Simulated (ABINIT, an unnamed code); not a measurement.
# A GW chain in ABINIT: Ca2H6Ru (Fm-3m), part 2 of 3

How does a plane-wave GW calculation on Ca2H6Ru (Fm-3m) run from the first input to the gap?

ABINIT 10.8.3; LDA and many-body steps on it, plane waves. Known limits of the many-body steps: not at the basis limit; no spin polarisation; d states lean on the start; no spin-orbit coupling; coarse k mesh.

So far. Step 2 (Ground state): The gap is indirect, with the least direct gap 0.006 eV higher.

**3. Bands along the symmetry lines**

Level of this step: DFT, LDA, plane waves, norm-conserving pseudopotentials (ABINIT).

Levels along a band path, at the cheap level, show where the edges lie and whether the meshes to come will hold them.

The input, run.abi:

```
acell 3*1.0 Angstrom
rprim 
  -0.000000000000 3.596686060000 3.596686060000
  3.596686060000 -0.000000000000 3.596686060000
  3.596686060000 3.596686060000 -0.000000000000
ntypat 3
znucl 20 1 44
natom 9
typat 1 1 2 2 2 2 2 2 3
xred 
  0.750000000000 0.750000000000 0.750000000000
  0.250000000000 0.250000000000 0.250000000000
  0.762900690000 0.762900690000 0.237099310000
  0.237099310000 0.762900690000 0.237099310000
  0.762900690000 0.237099310000 0.237099310000
  0.237099310000 0.237099310000 0.762900690000
  0.762900690000 0.237099310000 0.762900690000
  0.237099310000 0.762900690000 0.762900690000
  0.000000000000 0.000000000000 0.000000000000
pp_dirpath "pseudos"
pseudos "Ca.upf, H.upf, Ru.upf"
ecut 40
iscf -2
irdden 1
kptopt 0
nkpt 26
kpt 
  0.00000000 0.00000000 0.00000000
  0.12500000 0.00000000 0.12500000
  0.25000000 0.00000000 0.25000000
  0.37500000 0.00000000 0.37500000
  0.50000000 0.00000000 0.50000000
  0.53125000 0.06250000 0.53125000
  0.56250000 0.12500000 0.56250000
  0.59375000 0.18750000 0.59375000
  0.62500000 0.25000000 0.62500000
  0.37500000 0.37500000 0.75000000
  0.28125000 0.28125000 0.56250000
  0.18750000 0.18750000 0.37500000
  0.09375000 0.09375000 0.18750000
  0.00000000 0.00000000 0.00000000
  0.12500000 0.12500000 0.12500000
  0.25000000 0.25000000 0.25000000
  0.37500000 0.37500000 0.37500000
  0.50000000 0.50000000 0.50000000
  0.50000000 0.43750000 0.56250000
  0.50000000 0.37500000 0.62500000
  0.50000000 0.31250000 0.68750000
  0.50000000 0.25000000 0.75000000
  0.50000000 0.18750000 0.68750000
  0.50000000 0.12500000 0.62500000
  0.50000000 0.06250000 0.56250000
  0.50000000 0.00000000 0.50000000
istwfk *1
nband 28
nbdbuf 2
tolwfr 1e-08
nstep 40
prtwf 0
prtvol 0
indata_prefix "in"
outdata_prefix "out"
tmpdata_prefix "tmp"
```

Command:

```sh
OMP_NUM_THREADS=1 mpirun -n 4 abinit run.abi > log
```

Numbers of over 12 decimals in the logs are rounded to 6 here.

The log of the run:

```text
.Version 10.8.3 of ABINIT. v10.8.2 released Aug 2026.

 Symmetries : space group Fm -3 m (#225); Bravais cF (face-center cubic)
[... echo of the input left out ...]
== DATASET  1 ==================================================================
-   mpi_nproc: 4, omp_nthreads: 1 (-1 if OMP is not activated)

--- !DatasetInfo
iteration_state: {dtset: 1, }
dimensions: {natom: 9, nkpt: 26, mband: 28, nsppol: 1, nspinor: 1, nspden: 1, mpw: 7640, }
cutoff_energies: {ecut:  40.0, pawecutdg:  -1.0, }
electrons: {nelect:   4.20000000E+01, charge:   0.00000000E+00, occopt:   1.00000000E+00, tsmear:   1.00000000E-02, }

 Real(R)+Recip(G) space primitive vectors, cartesian coordinates (Bohr,Bohr^-1):
 R(1)=  0.0000000  6.7967516  6.7967516  G(1)= -0.0735646  0.0735646  0.0735646
 R(2)=  6.7967516  0.0000000  6.7967516  G(2)=  0.0735646 -0.0735646  0.0735646
 R(3)=  6.7967516  6.7967516  0.0000000  G(3)=  0.0735646  0.0735646 -0.0735646
 Unit cell volume ucvol=  6.2796320E+02 bohr^3
 Angles (23,13,12)=  6.00000000E+01  6.00000000E+01  6.00000000E+01 degrees

 getcut: wavevector=  0.0000  0.0000  0.0000  ngfft=  60  60  60
         ecut(hartree)=     40.000   => boxcut(ratio)=   2.19250

--- Pseudopotential description ------------------------------------------------
- Ca Generated using ONCVPSP code by D. R. Hamann
- 20.00000  10.00000  180309                  znucl, zion, pspdat
12 -1012 2 -1 1724                            pspcod,pspxc,lmax,lloc,mmax
     nproj     2     2     2
  pspatm : epsatm=   12.51424511
         --- l  ekb(1:nproj) -->
             0   10.026170    0.975458
             1    2.942990    0.445396
             2   -3.490458   -1.115963
 pspatm: atomic psp has been read  and splines computed

- H Generated using ONCVPSP code by D. R. Hamann
-  1.00000   1.00000  180309                  znucl, zion, pspdat
12 -1012 1 -1 1180                            pspcod,pspxc,lmax,lloc,mmax
     nproj     2     1     0
  pspatm : epsatm=    0.35439867
         --- l  ekb(1:nproj) -->
[...]
1   -0.275071
 pspatm: atomic psp has been read  and splines computed

- Ru Generated using ONCVPSP code by D. R. Hamann
- 44.00000  16.00000  180309                  znucl, zion, pspdat
12 -1012 2 -1 1548                            pspcod,pspxc,lmax,lloc,mmax
     nproj     2     2     2
  pspatm : epsatm=   20.30498890
         --- l  ekb(1:nproj) -->
[...]
pspatm: atomic psp has been read  and splines computed

--------------------------------------------------------------------------------

================================================================================
 prteigrs : about to open file out_EIG
 Non-SCF case, kpt    1 (  0.00000  0.00000  0.00000), residuals and eigenvalues=
  6.87E-09  1.89E-09  4.77E-09  6.33E-09  4.83E-09  7.76E-09  2.12E-09  3.75E-09
[...]
Non-SCF case, kpt   26 (  0.50000  0.00000  0.50000), residuals and eigenvalues=
[...]
-1.1163E-02  7.3400E-03  3.9699E-02  5.0221E-02  1.0442E-01  1.0442E-01
  1.3250E-01  1.5786E-01  1.5786E-01  2.4236E-01  2.8966E-01  3.2010E-01
[...]
--- !ResultsGS
iteration_state: {dtset: 1, }
comment   : Summary of ground state results
lattice_vectors:
- [ -0.0000000,   6.7967516,   6.7967516, ]
- [  6.7967516,  -0.0000000,   6.7967516, ]
- [  6.7967516,   6.7967516,  -0.0000000, ]
lattice_lengths: [   9.61206,    9.61206,    9.61206, ]
lattice_angles: [ 60.000,  60.000,  60.000, ] # degrees, (23, 13, 12)
lattice_volume:   6.2796320E+02
convergence: {deltae:  0.000E+00, res2:  0.000E+00, residm:  9.972E-09, diffor:  0.000E+00, }
etotal    :  -1.82149999E+02
entropy   :   0.00000000E+00
fermie    :   1.58071027E-01
cartesian_stress_tensor: null
pressure_GPa: null
xred      :
- [  7.5000E-01,   7.5000E-01,   7.5000E-01, Ca]
- [  2.5000E-01,   2.5000E-01,   2.5000E-01, Ca]
- [  7.6290E-01,   7.6290E-01,   2.3710E-01,  H]
- [  2.3710E-01,   7.6290E-01,   2.3710E-01,  H]
- [  7.6290E-01,   2.3710E-01,   2.3710E-01,  H]
- [  2.3710E-01,   2.3710E-01,   7.6290E-01,  H]
- [  7.6290E-01,   2.3710E-01,   7.6290E-01,  H]
- [  2.3710E-01,   7.6290E-01,   7.6290E-01,  H]
- [  0.0000E+00,   0.0000E+00,   0.0000E+00, Ru]
cartesian_forces: null
force_length_stats: {min: null, max: null, mean: null, }

 Integrated electronic density in atomic spheres:
 ------------------------------------------------
 Atom  Sphere_radius  Integrated_density
[...]
================================================================================

 ----iterations are completed or convergence reached----

 Mean square residual over all n,k,spin=   62.504E-10; max=  99.715E-10
 reduced coordinates (array xred) for    9 atoms
[...]
0.237099310000      0.762900690000      0.762900690000
       0.000000000000      0.000000000000      0.000000000000

 cartesian coordinates (angstrom) at end:
[...]
length scales=  1.889726125908  1.889726125908  1.889726125908 bohr
              =  1.000000000000  1.000000000000  1.000000000000 angstroms
 prteigrs : about to open file out_EIG
 Eigenvalues (hartree) for nkpt=  26  k points:
 kpt#   1, nband= 28, wtk=  1.00000, kpt=  0.0000  0.0000  0.0000 (reduced coord)
[...]
kpt#   2, nband= 28, wtk=  1.00000, kpt=  0.1250  0.0000  0.1250 (reduced coord)
[...]
kpt#   3, nband= 28, wtk=  1.00000, kpt=  0.2500  0.0000  0.2500 (reduced coord)
[...]
kpt#  25, nband= 28, wtk=  1.00000, kpt=  0.5000  0.0625  0.5625 (reduced coord)
[...]
0.33195    0.33866    0.38012    0.38161
 kpt#  26, nband= 28, wtk=  1.00000, kpt=  0.5000  0.0000  0.5000 (reduced coord)
[...]
-0.57973   -0.57261   -0.57261   -0.57188   -0.01116    0.00734    0.03970    0.05022
   0.10442    0.10442    0.13250    0.15786    0.15786    0.24236    0.28966    0.32010
   0.33477    0.33477    0.38222    0.38243

== END DATASET(S) ==============================================================
================================================================================

 -outvars: echo values of variables after computation  --------
            nband          28
             nkpt          26
          spgroup         225
 [... the other variables as echoed above ...]

 Calculation completed.
```

This step gave:

```
gap                        : 2.292 eV
k of the valence top       : 0.5, 0.25, 0.75
k of the conduction bottom : 0.5, 0, 0.5
least direct gap           : 2.299 eV
```

The gap is 2.292 eV, −0.002 eV from the run before at this level.

The electronic bands at the labelled points (eV, zero at the top of the highest filled band):

| point | band 18 | band 19 | band 20 | band 21 | band 22 | band 23 | band 24 | band 25 |
| --- | --- | --- | --- | --- | --- | --- | --- | --- |
| Γ | -1.80 | -0.13 | -0.13 | -0.13 | 4.06 | 4.06 | 5.80 | 6.61 |
| X | -1.46 | -0.70 | -0.01 | -0.01 | 2.29 | 3.58 | 4.41 | 4.81 |
| U | -1.16 | -0.35 | -0.05 | -0.02 | 2.69 | 3.91 | 4.27 | 4.34 |
| jump to K | -1.16 | -0.35 | -0.05 | -0.02 | 2.69 | 3.91 | 4.27 | 4.34 |
| Γ | -1.80 | -0.13 | -0.13 | -0.13 | 4.06 | 4.06 | 5.80 | 6.61 |
| L | -1.00 | -0.29 | -0.11 | -0.11 | 3.94 | 3.94 | 4.17 | 4.80 |
| W | -1.39 | -0.16 | -0.16 | 0.00 | 2.87 | 4.05 | 4.05 | 4.18 |
| X | -1.46 | -0.70 | -0.01 | -0.01 | 2.29 | 3.58 | 4.41 | 4.81 |

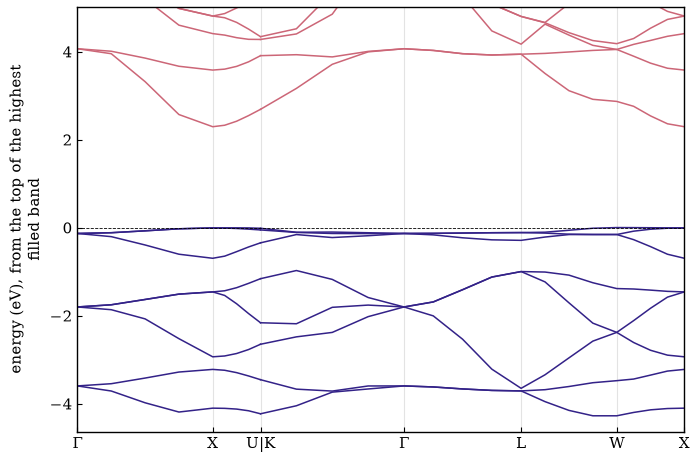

Electronic bands along the path; lines of filled and empty bands in two colours.

**4. Empty states on the mesh, 2×2×2 mesh, 72 bands**

The sums over transitions need many empty states on a uniform mesh; this step solves for them.

The input, run.abi:

```
acell 3*1.0 Angstrom
rprim 
  -0.000000000000 3.596686060000 3.596686060000
  3.596686060000 -0.000000000000 3.596686060000
  3.596686060000 3.596686060000 -0.000000000000
ntypat 3
znucl 20 1 44
natom 9
typat 1 1 2 2 2 2 2 2 3
xred 
  0.750000000000 0.750000000000 0.750000000000
  0.250000000000 0.250000000000 0.250000000000
  0.762900690000 0.762900690000 0.237099310000
  0.237099310000 0.762900690000 0.237099310000
  0.762900690000 0.237099310000 0.237099310000
  0.237099310000 0.237099310000 0.762900690000
  0.762900690000 0.237099310000 0.762900690000
  0.237099310000 0.762900690000 0.762900690000
  0.000000000000 0.000000000000 0.000000000000
pp_dirpath "pseudos"
pseudos "Ca.upf, H.upf, Ru.upf"
ecut 40
ngkpt 2 2 2
nshiftk 1
shiftk 0 0 0
kptopt 1
chksymbreak 0
iscf -2
irdden 1
istwfk *1
nband 72
nbdbuf 6
tolwfr 1e-09
nstep 60
prtvol 0
indata_prefix "in"
outdata_prefix "out"
tmpdata_prefix "tmp"
```

The log of the run:

```text
.Version 10.8.3 of ABINIT. v10.8.2 released Aug 2026.

 Symmetries : space group Fm -3 m (#225); Bravais cF (face-center cubic)
[... echo of the input left out ...]
== DATASET  1 ==================================================================
-   mpi_nproc: 4, omp_nthreads: 1 (-1 if OMP is not activated)
-    --> not optimal distribution: autoparal keyword recommended in input file <--

--- !DatasetInfo
iteration_state: {dtset: 1, }
dimensions: {natom: 9, nkpt: 3, mband: 72, nsppol: 1, nspinor: 1, nspden: 1, mpw: 7640, }
cutoff_energies: {ecut:  40.0, pawecutdg:  -1.0, }
electrons: {nelect:   4.20000000E+01, charge:   0.00000000E+00, occopt:   1.00000000E+00, tsmear:   1.00000000E-02, }

 Real(R)+Recip(G) space primitive vectors, cartesian coordinates (Bohr,Bohr^-1):
 R(1)=  0.0000000  6.7967516  6.7967516  G(1)= -0.0735646  0.0735646  0.0735646
 R(2)=  6.7967516  0.0000000  6.7967516  G(2)=  0.0735646 -0.0735646  0.0735646
 R(3)=  6.7967516  6.7967516  0.0000000  G(3)=  0.0735646  0.0735646 -0.0735646
 Unit cell volume ucvol=  6.2796320E+02 bohr^3
 Angles (23,13,12)=  6.00000000E+01  6.00000000E+01  6.00000000E+01 degrees

 getcut: wavevector=  0.0000  0.0000  0.0000  ngfft=  60  60  60
         ecut(hartree)=     40.000   => boxcut(ratio)=   2.19250

--- Pseudopotential description ------------------------------------------------
- Ca Generated using ONCVPSP code by D. R. Hamann
- 20.00000  10.00000  180309                  znucl, zion, pspdat
12 -1012 2 -1 1724                            pspcod,pspxc,lmax,lloc,mmax
     nproj     2     2     2
  pspatm : epsatm=   12.51424511
         --- l  ekb(1:nproj) -->
             0   10.026170    0.975458
             1    2.942990    0.445396
             2   -3.490458   -1.115963
 pspatm: atomic psp has been read  and splines computed

- H Generated using ONCVPSP code by D. R. Hamann
-  1.00000   1.00000  180309                  znucl, zion, pspdat
12 -1012 1 -1 1180                            pspcod,pspxc,lmax,lloc,mmax
     nproj     2     1     0
  pspatm : epsatm=    0.35439867
         --- l  ekb(1:nproj) -->
[...]
1   -0.275071
 pspatm: atomic psp has been read  and splines computed

- Ru Generated using ONCVPSP code by D. R. Hamann
- 44.00000  16.00000  180309                  znucl, zion, pspdat
12 -1012 2 -1 1548                            pspcod,pspxc,lmax,lloc,mmax
     nproj     2     2     2
  pspatm : epsatm=   20.30498890
         --- l  ekb(1:nproj) -->
[...]
pspatm: atomic psp has been read  and splines computed

--------------------------------------------------------------------------------

================================================================================
 prteigrs : about to open file out_EIG
 Non-SCF case, kpt    1 (  0.00000  0.00000  0.00000), residuals and eigenvalues=
[...]
2.46E-10  2.53E-10  2.32E-10  4.02E-10  6.50E-10  4.18E-10  7.65E-10  1.39E-10
[...]
-2.4299E+00 -1.3318E+00 -1.3318E+00 -1.3318E+00 -1.2649E+00 -1.2632E+00
 -5.7876E-01 -5.7876E-01 -5.7876E-01 -5.7318E-01 -5.7318E-01 -5.7318E-01
 -7.5072E-02  2.5898E-02  2.5898E-02  9.1845E-02  9.1845E-02  9.1845E-02
[...]
1.1026E+00  1.1026E+00  1.1026E+00  1.1083E+00  1.1204E+00  1.1204E+00
  1.1204E+00  1.2337E+00  1.2337E+00  1.3030E+00  1.3031E+00  1.3039E+00
 prteigrs : prtvol=0 or 1, do not print more k-points.

--- !ResultsGS
iteration_state: {dtset: 1, }
comment   : Summary of ground state results
lattice_vectors:
- [ -0.0000000,   6.7967516,   6.7967516, ]
- [  6.7967516,  -0.0000000,   6.7967516, ]
- [  6.7967516,   6.7967516,  -0.0000000, ]
lattice_lengths: [   9.61206,    9.61206,    9.61206, ]
lattice_angles: [ 60.000,  60.000,  60.000, ] # degrees, (23, 13, 12)
lattice_volume:   6.2796320E+02
convergence: {deltae:  0.000E+00, res2:  0.000E+00, residm:  9.927E-10, diffor:  0.000E+00, }
etotal    :  -1.82149999E+02
entropy   :   0.00000000E+00
fermie    :   1.58071027E-01
cartesian_stress_tensor: null
pressure_GPa: null
xred      :
- [  7.5000E-01,   7.5000E-01,   7.5000E-01, Ca]
- [  2.5000E-01,   2.5000E-01,   2.5000E-01, Ca]
- [  7.6290E-01,   7.6290E-01,   2.3710E-01,  H]
- [  2.3710E-01,   7.6290E-01,   2.3710E-01,  H]
- [  7.6290E-01,   2.3710E-01,   2.3710E-01,  H]
- [  2.3710E-01,   2.3710E-01,   7.6290E-01,  H]
- [  7.6290E-01,   2.3710E-01,   7.6290E-01,  H]
- [  2.3710E-01,   7.6290E-01,   7.6290E-01,  H]
- [  0.0000E+00,   0.0000E+00,   0.0000E+00, Ru]
cartesian_forces: null
force_length_stats: {min: null, max: null, mean: null, }

 Integrated electronic density in atomic spheres:
 ------------------------------------------------
 Atom  Sphere_radius  Integrated_density
[...]
================================================================================

 ----iterations are completed or convergence reached----

 Mean square residual over all n,k,spin=   47.314E-11; max=  99.266E-11
 reduced coordinates (array xred) for    9 atoms
[...]
0.237099310000      0.762900690000      0.762900690000
       0.000000000000      0.000000000000      0.000000000000

 cartesian coordinates (angstrom) at end:
    1      5.395029     5.395029     5.395029
    2      1.798343     1.798343     1.798343
    3      3.596686     3.596686     5.487829
[...]
8      5.487829     3.596686     3.596686
    9      0.000000     0.000000     0.000000
 length scales=  1.889726125908  1.889726125908  1.889726125908 bohr
              =  1.000000000000  1.000000000000  1.000000000000 angstroms
 prteigrs : about to open file out_EIG
 Eigenvalues (hartree) for nkpt=   3  k points:
 kpt#   1, nband= 72, wtk=  0.12500, kpt=  0.0000  0.0000  0.0000 (reduced coord)
[...]
1.02725    1.05407    1.05407    1.05407    1.10261    1.10261    1.10261    1.10832
   1.12041    1.12041    1.12041    1.23369    1.23369    1.30300    1.30310    1.30387
 prteigrs : prtvol=0 or 1, do not print more k-points.

== END DATASET(S) ==============================================================
================================================================================

 -outvars: echo values of variables after computation  --------
            nband          72
             nkpt           3
          spgroup         225
 [... the other variables as echoed above ...]

 Calculation completed.
```

Numbers from this step:

```
gap                                                           : 2.299 eV
k of the valence top                                          : 0.5, 0.5, 0
k of the conduction bottom                                    : 0.5, 0.5, 0
least direct gap                                              : 2.299 eV
k points computed                                             : 3
lowest point of the top converged band, above the valence top : 26.19 eV
```

On this mesh the gap is 2.299 eV.

**5. Screening, 2×2×2 mesh, 66 bands, screening to 98 eV**

The RPA dielectric matrix is built and inverted for each q.

This step: RPA screening on LDA, plane waves, norm-conserving pseudopotentials.

Changes to run.abi since step 4:

```diff
@@ -27,10 +27,11 @@
 chksymbreak 0
-iscf -2
-irdden 1
 istwfk *1
-nband 72
-nbdbuf 6
-tolwfr 1e-09
-nstep 60
-prtvol 0
+occopt 1
+irdwfk 1
+optdriver 3
+nband 66
+ecuteps 3.6
+inclvkb 2
+awtr 1
+symchi 1
 indata_prefix "in"
```

The log of the run:

```text
.Version 10.8.3 of ABINIT. v10.8.2 released Aug 2026.

 Symmetries : space group Fm -3 m (#225); Bravais cF (face-center cubic)
[... echo of the input left out ...]
== DATASET  1 ==================================================================
-   mpi_nproc: 4, omp_nthreads: 1 (-1 if OMP is not activated)

--- !DatasetInfo
iteration_state: {dtset: 1, }
dimensions: {natom: 9, nkpt: 3, mband: 66, nsppol: 1, nspinor: 1, nspden: 1, mpw: 7640, }
cutoff_energies: {ecut:  40.0, pawecutdg:  -1.0, }
electrons: {nelect:   4.20000000E+01, charge:   0.00000000E+00, occopt:   1.00000000E+00, tsmear:   1.00000000E-02, }

 SCREENING: Calculation of the susceptibility and dielectric matrices

 Based on a program developped by R.W. Godby, V. Olevano, G. Onida, and L. Reining.
 Incorporated in ABINIT by V. Olevano, G.-M. Rignanese, and M. Torrent.
.Using double precision arithmetic ; gwpc =  8

[... cell and pseudopotentials left out ...]
--------------------------------------------------------------------------------

 ==== K-mesh for the wavefunctions ====
 Number of points in the irreducible wedge :     3
[... list of points left out ...]
 Together with 48 symmetry operations and time-reversal symmetry
 yields     8 points in the full Brillouin Zone.

 ==== Q-mesh for the screening function ====
 Number of points in the irreducible wedge :     3
[... list of points left out ...]
 Together with 48 symmetry operations and time-reversal symmetry
 yields     8 points in the full Brillouin Zone.

 setmesh: FFT mesh size selected  =    36x   36x   36
          total number of points  =        46656

 vcoul_init : cutoff-mode = AUXILIARY_FUNCTION
 q-points for optical limit:   1
     1)      0.000010    0.000020    0.000030

- screening: taking advantage of time-reversal symmetry
- Maximum band index for partially occupied states nbvw = 21
- Remaining bands to be divided among processors   nbcw = 45
- Number of bands treated by each node ~11

 Number of electrons calculated from density =   42.0000; Expected =   42.0000
 average of density, n =  0.066883
 r_s =    1.5283
 omega_plasma =   24.9467 [eV]

 calculating chi0 at frequencies [eV] :
  1    0.000000E+00    0.000000E+00
  2    0.000000E+00    2.494670E+01

--------------------------------------------------------------------------------
  q-point number  1        q = ( 0.000000, 0.000000, 0.000000) [r.l.u.]
--------------------------------------------------------------------------------
[... chi0 elements left out ...]
 For q-point:  0.000010 0.000020 0.000030
  dielectric constant =   5.0948
  dielectric constant without local fields =   6.0896

  Average fulfillment of the sum rule on Im[epsilon] for q-point    1 :     44.45  [%]
[... wings left out ...]
  q-point number  2        q = ( 0.500000, 0.000000, 0.000000) [r.l.u.]
--------------------------------------------------------------------------------
[... chi0 elements left out ...]
  Average fulfillment of the sum rule on Im[epsilon] for q-point    2 :     53.36  [%]

 [... 1 further q-points ...]
```

This step gave:

```
ε∞ with local fields, on this mesh, along the program's q direction : 5.095
the same without local fields                                       : 6.090
plasma frequency                                                    : 24.95 eV
plane waves in the screening matrix                                 : 181
```

Local fields lower ε∞ by 16 %. On a Γ-centred mesh this coarse the value itself is usually too large, while a short band sum pulls it down.

(Continued in part 3 of 3.)

[Paths, hosts, dates, memory and timing lines, banners, echoed tables and standing remarks are left out of the program output.]

[Logs are printed without paths, hosts, clocks, repeated set-up lines and the standing remarks that a program may print on its own settings, such as how far it seeks lower states.]

[Runs of the session that timed out or met a known fault of the program may be left out.]

[Hosts, paths, dates, database ids (printed as entryN), source tags and the programs' standing remarks are cut or masked in the printed files.]

[G0W0 gaps are taken among the corrected bands and points alone; a level outside them can change the order at an edge.]

[Where the unnamed code stands beside ABINIT at settings called matched, ABINIT's density can come from a denser mesh and the files from another edition; pairs whose starting gaps differed by over 0.03 eV were left out, so agreement reads better than it is.]
